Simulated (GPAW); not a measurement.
# The L₃ edge of Ag: what the core hole does

Ag (space group Im3̄m, No. 229), with a = 3.311 Å. The absorbing Ag atom has 14 Ag at 2.87 to 3.31 Å as nearest neighbours. GPAW gave the spectrum, with LDA and dipole transitions into the empty bands. Each line is drawn as a Gaussian of 2.4 eV full width that widens to 3.5 eV at 25 eV.

Both curves are for the same site and scaled to the same mean over the first 20 eV, so a change of the whole doesn't show. Each counts energy from its own Fermi level.

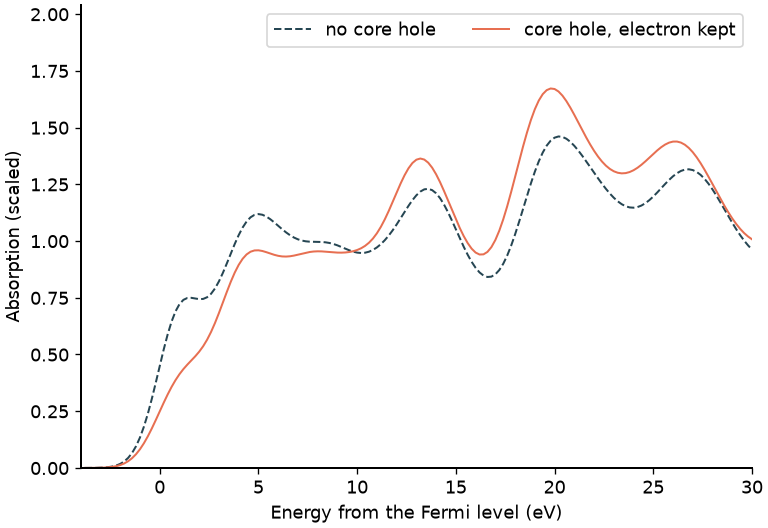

With the hole, the first 6 eV of the scaled curve hold 22 % less weight than without it. Point by point the curves differ by up to 18 % of the greatest height. In a metal the hole can pull levels below the Fermi level, where they fill and no longer absorb. Only the L₃ part is shown: the L₂ edge isn't added. The cell is small for a core hole: its images are 7.2 Å away. This is not the usual form of Ag, which has the space group Fm3̄m.

Values given without a source come from calculations.

Measured cost of the runs behind these results (GPAW, LDA, Ag, cutoff 430 eV), all on 4 MPI ranks of Arm Neoverse V2, shared host:

| run | atoms | k-mesh | spectrum's k-mesh | empty bands | core hole | wall time |
| --- | --- | --- | --- | --- | --- | --- |
| SCF | 1 | 10×10×10 | – | – | – | 4.2 s |
| core-level spectrum | 1 | 14×14×14 | 11×11×11 | 14 | – | 6.8 s |
| core-level spectrum | 15 | 5×5×5 | 5×5×5 | 164 | XCH | 8.5 min |
